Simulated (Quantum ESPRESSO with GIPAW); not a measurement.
# Chemical-shift anisotropy of ³¹P in P₂O₃

P₂O₃ (space group P2₁/m, No. 11). GIPAW with PBEsol, as programmed for Quantum ESPRESSO, gave the shielding tensors, after the atoms had been relaxed in the given cell. The plot shows what one of the P sites, P(3), would give in a powder that doesn't spin, from the shielding tensor alone; couplings to other nuclei are left out, and 6.8 ppm of broadening is added. No reference line is used, so all values count from the isotropic shift.

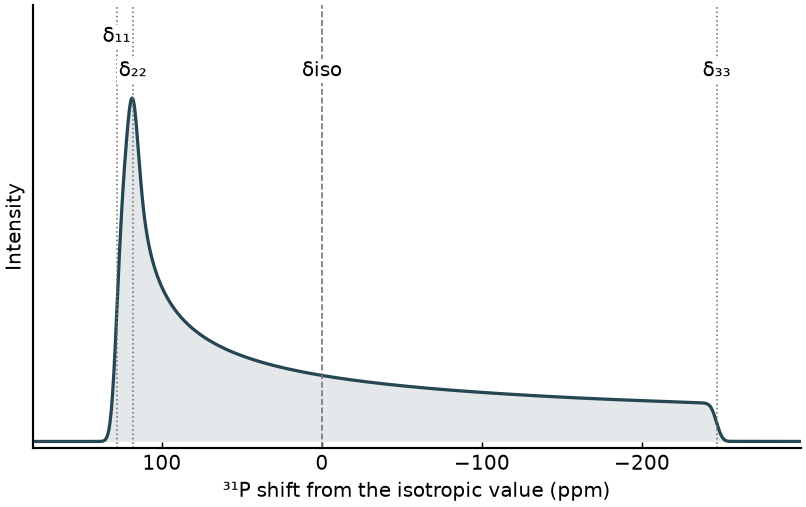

P(3) has three O at 1.66 Å. The pattern's two ends give δ₁₁ = 128.4 ppm and δ₃₃ = −246.6 ppm, its peak δ₂₂ = 118.2 ppm. The span is 375.0 ppm. Fast spinning at the magic angle would gather all this into one line at zero, the mean of the three.

Unless a measurement is named, the values are calculated.

Measured cost of this study's runs, whether or not they are used above (PBEsol, P2O3, 20 atoms, k-mesh 3×2×2, cutoff 55 Ry), all on 4 MPI ranks of Arm Neoverse V2, shared host:

| program | run | wall time |
| --- | --- | --- |
| Quantum ESPRESSO's pw.x | SCF | 2.1 min |
| Quantum ESPRESSO's gipaw.x | NMR shieldings | 13 min |

Each time is that of one step. Some steps read the files of earlier runs, which need not all be listed here.

[This study's Quantum ESPRESSO runs used a patched development version (8.0dev).]
